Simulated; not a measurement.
## Run report: C11H, single-point calculation (part 1 of 3)

C11H (slab, 12 atoms in the cell), computed with DFT, PBEsol, plane waves, PAW, spin-polarised.

The structure derives from an entry of the Crystallography Open Database. Figures and captions count atoms from 1; the log counts them from 0 in places.

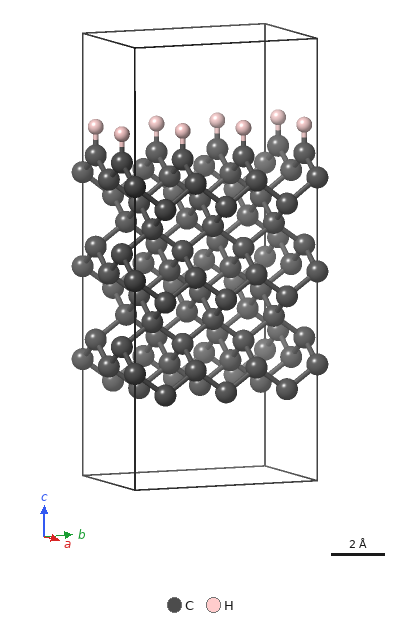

*The structure as given in the input (ball-and-stick view of the 2 × 3 repeat of the cell, with the vacuum cut short, seen slightly off an axis).*

## Input file
```yaml
crystal:
  lattice:
    - [2.5129226041, 0.0, 0.0]
    - [0.0, 2.5129226041, 0.0]
    - [0.0, 0.0, 28.0960707628]
  atoms:
    - { symbol: C, position: [0.0, 0.5, 0.3025334066] }
    - { symbol: C, position: [0.0, 0.0, 0.3341553481] }
    - { symbol: C, position: [0.5, 0.0, 0.3657772896] }
    - { symbol: C, position: [0.5, 0.5, 0.3973992312] }
    - { symbol: C, position: [0.0, 0.5, 0.4290211728] }
    - { symbol: C, position: [0.0, 2.77737e-05, 0.4606484726] }
    - { symbol: C, position: [0.5, 3.36605e-05, 0.4922061141] }
    - { symbol: C, position: [0.5, 0.5000792912, 0.5239608127] }
    - { symbol: C, position: [0.0, 0.500094769, 0.5552032976] }
    - { symbol: C, position: [0.0, 7.72666e-05, 0.5887007633] }
    - { symbol: C, position: [0.5, 1.0001166695, 0.6166784656], spin: 1.0 }
    - { symbol: H, position: [0.5, 1.0002333681, 0.6555194804] }
basis:
  ecutwfc: 420
  precision: f64
kpoints:
  mp_grid: { grid: [11, 11, 1] }
hamiltonian:
  xc: pbesol
scf:
  occupations: { method: gaussian, width: 0.05 }
  eigensolver: { kind: davidson }
output:
  forces: true
  eigenvalues: true
magnetization:
  spin_polarized: true
efield:
  axis: 3
  dipole_correction: true
  ramp_width: 0.04
```

Run on 1 thread of Intel Xeon @ 2.50GHz (Skylake/Cascade Lake), 192 GiB of memory available, shared host.

Launch command:
```bash
dft run input.yaml --threads 1 --pin off --max-ram 2560MiB --backend cpu --events-out ev --progress --plain --runs-dir out
```

## Output
```
Engine: dft, x86_64-unknown-linux-gnu
Pseudopotentials: kind: paw
Pseudopotential: C, paw, valence charge 4, recommended cutoff 420 eV (normal), C.paw
Pseudopotential: H, paw, valence charge 1, recommended cutoff 420 eV (normal), H.paw
Functional definition: PBEsol
  exchange = pbesol_x
  correlation = pbesol_c
Crystal: 12 atoms, lattice volume = 177.421 Å³
Basis set: ecut = 420 eV, 3445 PW (Γ), exchange–correlation on 36×36×384 points (8 copies of the dense FFT grid, shifted against one another)
Bands: 35, of which v1, the nominal top of the filled ones, is band 23 counted from 1 (22 counted from 0)
Symmetry: 2 space group operations
k-points: 36 of 121 (time reversal used)
Non-local potential: C, projectors of the file, l = 0: 2, l = 1: 2, l = 2: 1
Non-local potential: H, projectors of the file, l = 0: 2, l = 1: 1
PAW form: soft (Blöchl's): semilocal exchange-correlation on the pseudo side does not see the compensation charge
PAW frozen core: C, regenerated for the run's functional, and the local potential with it (the file was generated under x = pbe(κ = 0.804, μ = 0.2195149727645171), c = pbe(β = 0.06672455060314922))
PAW one-centre angular grid: C, 110 points (default); XC on 64 Gauss nodes
PAW one-centre angular grid: H, 110 points (default); XC on 64 Gauss nodes
Initial density: superposition of atomic densities (neutral atoms: chi_scale 0, normalization atom)
Starting moments: Σ|m| = 1 μB on 1 of 12 sites
Initial wavefunctions: pseudopotential atomic-orbital guess
Functional: x = pbesol(κ = 0.804, μ = 0.12345679012345678), c = pbesol(β = 0.046)
iter 1 solved again at ethr=2.22e-2 eV; its pass at ethr=1.00e-1 eV (dr2=9.99e0 eV) is discarded
```

The run behind this (12 atoms in its input) took 3.8 min (wall time) on one thread of Intel Xeon Platinum 8259CL (Skylake/Cascade Lake). The machine was shared with other jobs. The program was a development build.
